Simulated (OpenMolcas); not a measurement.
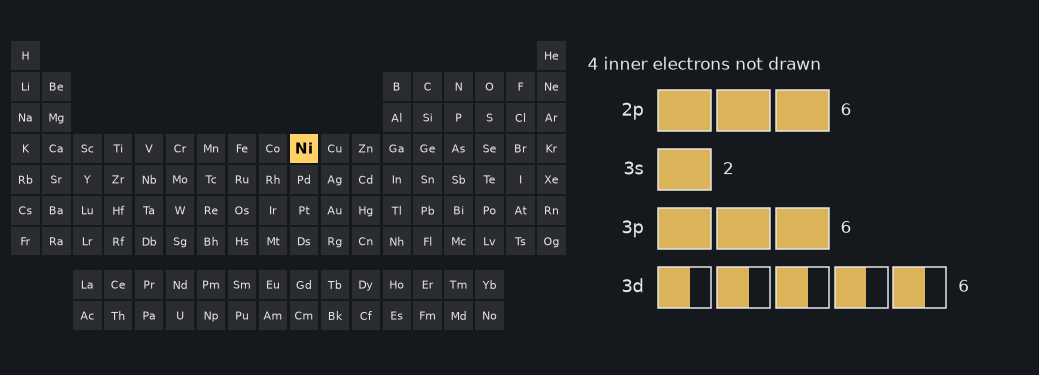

Figure 1. Left, the place of nickel in the periodic table; right, the outer shells of the leading configuration of the lowest level: a box for each of the 2l + 1 orbitals, shaded by the share of the shell that is filled, with the electron count at the right.

# Multiconfigurational calculation, with input and output: Ni⁴⁺

Ni⁴⁺, among 6 point charges of −1.76 e at 2 Å, octahedron (Oh), whose field is part of the energies. Computed at this level: state-averaged SS-CASPT2, IPEA shift 0.25, imaginary shift 0.1 hartree, closed shells 3s 3p correlated, active space 6 electrons in the shell 3d, basis ANO-RCC-VDZP, DKH2 scalar Hamiltonian, spin-orbit coupling by RASSI with atomic mean-field integrals (OpenMolcas).

## The input
```
&GATEWAY
Coord
1

Ni 0.0 0.0 0.0
Basis=ANO-RCC-VDZP
Group=XYZ
NoMove
AngMom=0.0 0.0 0.0
AMFI
XField
3 Angstrom 0
2.000000 0.000000 0.000000 -1.760000
0.000000 2.000000 0.000000 -1.760000
0.000000 0.000000 2.000000 -1.760000
&SEWARD
&RASSCF
FileOrb=start.orb
Symmetry=1
Spin=5
nActEl=6 0 0
Inactive=3 6
Ras2=5 0
CIRoot=5 5 1
SDav=5
CIMx=300
Iter=120 100
PrWF=0.3
OrbListing=Nothing
MaxOrb=0
>>> COPY $Project.JobIph JOB001
&RASSCF
FileOrb=start.orb
Symmetry=1
Spin=3
nActEl=6 0 0
Inactive=3 6
Ras2=5 0
CIRoot=45 45 1
SDav=45
CIMx=300
Iter=120 100
PrWF=0.3
OrbListing=Nothing
MaxOrb=0
>>> COPY $Project.JobIph JOB002
&RASSCF
FileOrb=start.orb
Symmetry=1
Spin=1
nActEl=6 0 0
Inactive=3 6
Ras2=5 0
CIRoot=50 50 1
SDav=50
CIMx=300
Iter=120 100
PrWF=0.3
OrbListing=Nothing
MaxOrb=0
>>> COPY $Project.JobIph JOB003
&RASSI
NrOfJobIphs=3 5 45 50
1 2 3 4 5
1 2 3 4 5 6 7 8 9 10 11 12 13 14 15 16 17 18 19 20 21 22 23 24 25 26 27
28 29 30 31 32 33 34 35 36 37 38 39 40 41 42 43 44 45
1 2 3 4 5 6 7 8 9 10 11 12 13 14 15 16 17 18 19 20 21 22 23 24 25 26 27
28 29 30 31 32 33 34 35 36 37 38 39 40 41 42 43 44 45 46 47 48 49 50
IphNames
JOB001
JOB002
JOB003
EJob
SpinOrbit
DIPRint=1.0
SOCoupling=1000.0
Subsets=2
Property=9
'ANGMOM' 1 'ANGMOM' 2 'ANGMOM' 3 'MLTPL  1' 1 'MLTPL  1' 2 'MLTPL  1' 3
'AMFI' 1 'AMFI' 2 'AMFI' 3
SOProperty=3
'ANGMOM' 1 'ANGMOM' 2 'ANGMOM' 3
>>> COPY JOB001 $Project.JobIph
&CASPT2
Multistate=5 1 2 3 4 5
NoMult
Frozen=2 3
IPEA=0.25
Imaginary=0.1
MaxIter=60
WThr=0.0 0.3 0.05
PrWF=0.5
NoMix
>>> COPY JOB002 $Project.JobIph
&CASPT2
Multistate=45 1 2 3 4 5 6 7 8 9 10 11 12 13 14 15 16 17 18 19 20 21 22
23 24 25 26 27 28 29 30 31 32 33 34 35 36 37 38 39 40 41 42 43 44 45
NoMult
Frozen=2 3
IPEA=0.25
Imaginary=0.1
MaxIter=60
WThr=0.0 0.3 0.05
PrWF=0.5
NoMix
>>> COPY JOB003 $Project.JobIph
&CASPT2
Multistate=50 1 2 3 4 5 6 7 8 9 10 11 12 13 14 15 16 17 18 19 20 21 22
23 24 25 26 27 28 29 30 31 32 33 34 35 36 37 38 39 40 41 42 43 44 45 46
47 48 49 50
NoMult
Frozen=2 3
IPEA=0.25
Imaginary=0.1
MaxIter=60
WThr=0.0 0.3 0.05
PrWF=0.5
NoMix
```

The file start.orb holds starting orbitals from an earlier step. A driver script formed the levels outside the program, from RASSI's spin-orbit matrix and the CASPT2 energies (for multi-state variants, the effective Hamiltonian), averaged over the components of each term or state. The log and the time are those of the CASPT2 step.

Hardware: 1 thread of Arm Neoverse V2, 24 GiB of memory available, shared host.

Command:
```bash
OMP_NUM_THREADS=1 MOLCAS_MEM=1689 MOLCAS_PROJECT=a pymolcas a.inp > a.log  # once for each step of the input, in one work folder
```

## The program's output (extracts)
```
--- CASPT2 ---
Orbital specifications:
      -----------------------

      Symmetry species                           1   2
                                                ag  au
      Frozen orbitals                            2   3
      Inactive orbitals                          1   3
      Active orbitals                            5   0
      Secondary orbitals                         7  13
      Deleted orbitals                           0   0
      Number of basis functions                 15  19
Type of calculation                        SS-CASPT2
      Fock operator                              state-specific
      IPEA shift                                 0.25
      Real shift                                 0.00
      Imaginary shift                            0.10
      The input orbitals will be transformed to quasi-canonical
Reference energy:       -1526.1823531045
      E2 (Non-variational):      -0.2950864212
      Shift correction:          -0.0000518706
      E2 (Variational):          -0.2951382918
      Total energy:           -1526.4774913963
      Residual norm:              0.0000004388
      Reference weight:           0.96500
      Contributions to the CASPT2 correlation energy
      Active & Virtual Only:         -0.0846807927
      One Inactive Excited:          -0.1470402900
      Two Inactive Excited:          -0.0633653384
Reference energy:       -1526.1823531045
      E2 (Non-variational):      -0.2950864348
      Shift correction:          -0.0000518699
      E2 (Variational):          -0.2951383046
      Total energy:           -1526.4774914091
      Residual norm:              0.0000004386
      Reference weight:           0.96500
      Contributions to the CASPT2 correlation energy
      Active & Virtual Only:         -0.0846807918
      One Inactive Excited:          -0.1470403065
      Two Inactive Excited:          -0.0633653364
::    CASPT2 Root  1     Total energy:  -1526.47749140
::    CASPT2 Root  2     Total energy:  -1526.47749141
::    CASPT2 Root  3     Total energy:  -1526.47749142
::    CASPT2 Root  4     Total energy:  -1526.46677092
::    CASPT2 Root  5     Total energy:  -1526.46677393
--- CASPT2 ---
Orbital specifications:
      -----------------------

      Symmetry species                           1   2
                                                ag  au
      Frozen orbitals                            2   3
      Inactive orbitals                          1   3
      Active orbitals                            5   0
      Secondary orbitals                         7  13
      Deleted orbitals                           0   0
      Number of basis functions                 15  19
Type of calculation                        SS-CASPT2
      Fock operator                              state-specific
      IPEA shift                                 0.25
      Real shift                                 0.00
      Imaginary shift                            0.10
      The input orbitals will be transformed to quasi-canonical
Reference energy:       -1526.0521025410
      E2 (Non-variational):      -0.2984035121
      Shift correction:          -0.0000512134
      E2 (Variational):          -0.2984547255
      Total energy:           -1526.3505572665
      Residual norm:              0.0000001576
      Reference weight:           0.96480
      Contributions to the CASPT2 correlation energy
      Active & Virtual Only:         -0.0838077777
      One Inactive Excited:          -0.1563936759
      Two Inactive Excited:          -0.0582020585
Reference energy:       -1526.0521025410
      E2 (Non-variational):      -0.2984764394
      Shift correction:          -0.0000512448
      E2 (Variational):          -0.2985276843
      Total energy:           -1526.3506302253
      Residual norm:              0.0000001540
      Reference weight:           0.96478
      Contributions to the CASPT2 correlation energy
      Active & Virtual Only:         -0.0838229558
      One Inactive Excited:          -0.1564470570
      Two Inactive Excited:          -0.0582064266
::    CASPT2 Root  1     Total energy:  -1526.35055727
::    CASPT2 Root  2     Total energy:  -1526.35063023
::    CASPT2 Root  3     Total energy:  -1526.35059829
::    CASPT2 Root  4     Total energy:  -1526.34758966
::    CASPT2 Root  5     Total energy:  -1526.34753427
::    CASPT2 Root  6     Total energy:  -1526.34739559
::    CASPT2 Root  7     Total energy:  -1526.34493548
::    CASPT2 Root  8     Total energy:  -1526.34496520
::    CASPT2 Root  9     Total energy:  -1526.34512817
::    CASPT2 Root 10     Total energy:  -1526.34181989
::    CASPT2 Root 11     Total energy:  -1526.34151802
::    CASPT2 Root 12     Total energy:  -1526.34883744
::    CASPT2 Root 13     Total energy:  -1526.34888475
::    CASPT2 Root 14     Total energy:  -1526.34892984
::    CASPT2 Root 15     Total energy:  -1526.33625876
::    CASPT2 Root 16     Total energy:  -1526.33628088
::    CASPT2 Root 17     Total energy:  -1526.33624605
::    CASPT2 Root 18     Total energy:  -1526.33372062
::    CASPT2 Root 19     Total energy:  -1526.33280017
::    CASPT2 Root 20     Total energy:  -1526.33303102
::    CASPT2 Root 21     Total energy:  -1526.33391757
::    CASPT2 Root 22     Total energy:  -1526.32099488
::    CASPT2 Root 23     Total energy:  -1526.32097872
::    CASPT2 Root 24     Total energy:  -1526.32099170
::    CASPT2 Root 25     Total energy:  -1526.31475576
::    CASPT2 Root 26     Total energy:  -1526.31449438
::    CASPT2 Root 27     Total energy:  -1526.31043278
::    CASPT2 Root 28     Total energy:  -1526.31045350
::    CASPT2 Root 29     Total energy:  -1526.31036281
::    CASPT2 Root 30     Total energy:  -1526.31018916
--- CASPT2 ---
Orbital specifications:
      -----------------------

      Symmetry species                           1   2
                                                ag  au
      Frozen orbitals                            2   3
      Inactive orbitals                          1   3
      Active orbitals                            5   0
      Secondary orbitals                         7  13
      Deleted orbitals                           0   0
      Number of basis functions                 15  19
Type of calculation                        SS-CASPT2
      Fock operator                              state-specific
      IPEA shift                                 0.25
      Real shift                                 0.00
      Imaginary shift                            0.10
      The input orbitals will be transformed to quasi-canonical
Reference energy:       -1525.9917233123
      E2 (Non-variational):      -0.2946354741
      Shift correction:          -0.0000472259
      E2 (Variational):          -0.2946827000
      Total energy:           -1526.2864060122
      Residual norm:              0.0000000608
      Reference weight:           0.96621
      Contributions to the CASPT2 correlation energy
      Active & Virtual Only:         -0.0823768793
      One Inactive Excited:          -0.1542134156
      Two Inactive Excited:          -0.0580451792
Reference energy:       -1525.9877782320
      E2 (Non-variational):      -0.2988700989
      Shift correction:          -0.0000507971
      E2 (Variational):          -0.2989208960
      Total energy:           -1526.2866991279
      Residual norm:              0.0000000930
      Reference weight:           0.96489
      Contributions to the CASPT2 correlation energy
      Active & Virtual Only:         -0.0832890483
      One Inactive Excited:          -0.1591536172
      Two Inactive Excited:          -0.0564274334
::    CASPT2 Root  1     Total energy:  -1526.28640601
::    CASPT2 Root  2     Total energy:  -1526.28669913
::    CASPT2 Root  3     Total energy:  -1526.28570411
::    CASPT2 Root  4     Total energy:  -1526.28606045
::    CASPT2 Root  5     Total energy:  -1526.28255220
::    CASPT2 Root  6     Total energy:  -1526.28259394
::    CASPT2 Root  7     Total energy:  -1526.28260902
::    CASPT2 Root  8     Total energy:  -1526.27654303
::    CASPT2 Root  9     Total energy:  -1526.27724972
::    CASPT2 Root 10     Total energy:  -1526.27745958
::    CASPT2 Root 11     Total energy:  -1526.27427818
::    CASPT2 Root 12     Total energy:  -1526.27462185
::    CASPT2 Root 13     Total energy:  -1526.27463831
::    CASPT2 Root 14     Total energy:  -1526.27992082
::    CASPT2 Root 15     Total energy:  -1526.27702459
::    CASPT2 Root 16     Total energy:  -1526.27666850
::    CASPT2 Root 17     Total energy:  -1526.27671209
::    CASPT2 Root 18     Total energy:  -1526.27392572
::    CASPT2 Root 19     Total energy:  -1526.27362315
::    CASPT2 Root 20     Total energy:  -1526.26665293
::    CASPT2 Root 21     Total energy:  -1526.26665695
::    CASPT2 Root 22     Total energy:  -1526.26665088
::    CASPT2 Root 23     Total energy:  -1526.25039810
::    CASPT2 Root 24     Total energy:  -1526.24996188
::    CASPT2 Root 25     Total energy:  -1526.24995601
::    CASPT2 Root 26     Total energy:  -1526.25003067
::    CASPT2 Root 27     Total energy:  -1526.23949230
::    CASPT2 Root 28     Total energy:  -1526.23950276
::    CASPT2 Root 29     Total energy:  -1526.20132633
::    CASPT2 Root 30     Total energy:  -1526.19841058
```

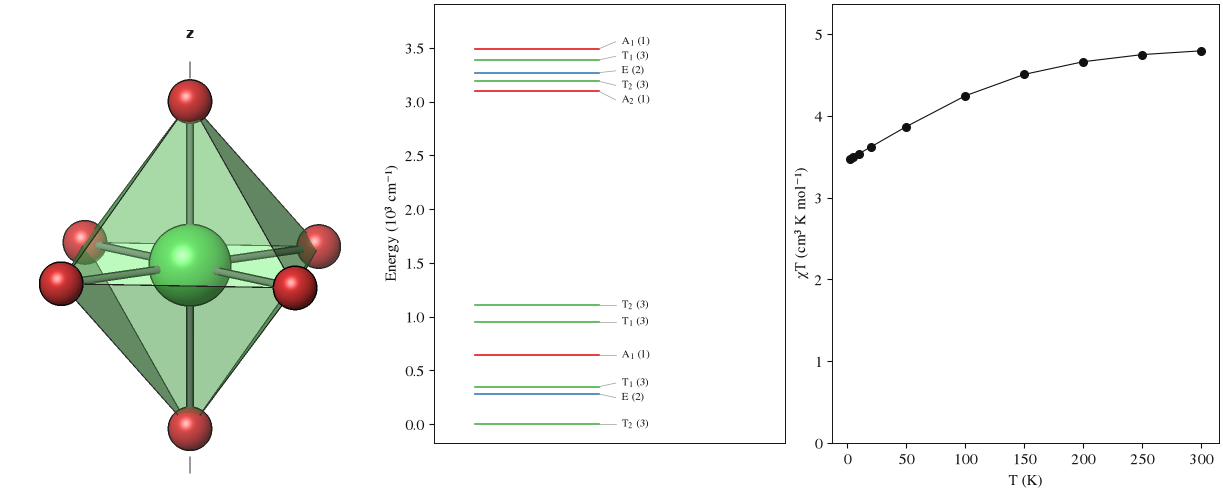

Figure 2. Ni⁴⁺ (3d⁶) among 6 point charges of −1.76 e at 2 Å, arranged as: octahedron (Oh), with its levels and susceptibility. Labels give the representation in O, Td, D4 or D3 as the site allows (double group for half-integer spin) where it could be assigned and, in brackets, the degeneracy; spin-free states, where drawn, share the zero of the spin-orbit levels. Powder susceptibility by Van Vleck's formula. The ground level is T₂, 3-fold degenerate, 100 % from states of spin multiplicity 5. The next level lies at 280 cm⁻¹ (E). χT is 3.47 cm³ K mol⁻¹ at 2 K and 4.80 at 300 K, an effective moment of 6.19 μB.

## Summary

- outcome: converged; degenerate states are split by up to 236 cm⁻¹
- energy of the lowest spin-free term: −1526.47749 hartree
- energy of the lowest spin-orbit level: −1526.48112 hartree
- CASPT2 correlation energy: −0.2951 hartree
- largest spread among components of a term: 236.3 cm⁻¹
- lowest reference weight: 0.956
- wall time: 4.8 s

## Remarks

The components of ³T1, which symmetry makes degenerate, are split by 236 cm⁻¹ in CASPT2, and those of 12 more by over 50 cm⁻¹. This is an artefact; the levels of such states rest on averages and are uncertain by about as much. Caveats: point charges lack covalency, field too small at true ligand charges; small active space favours high spin, ground spin may be wrong.
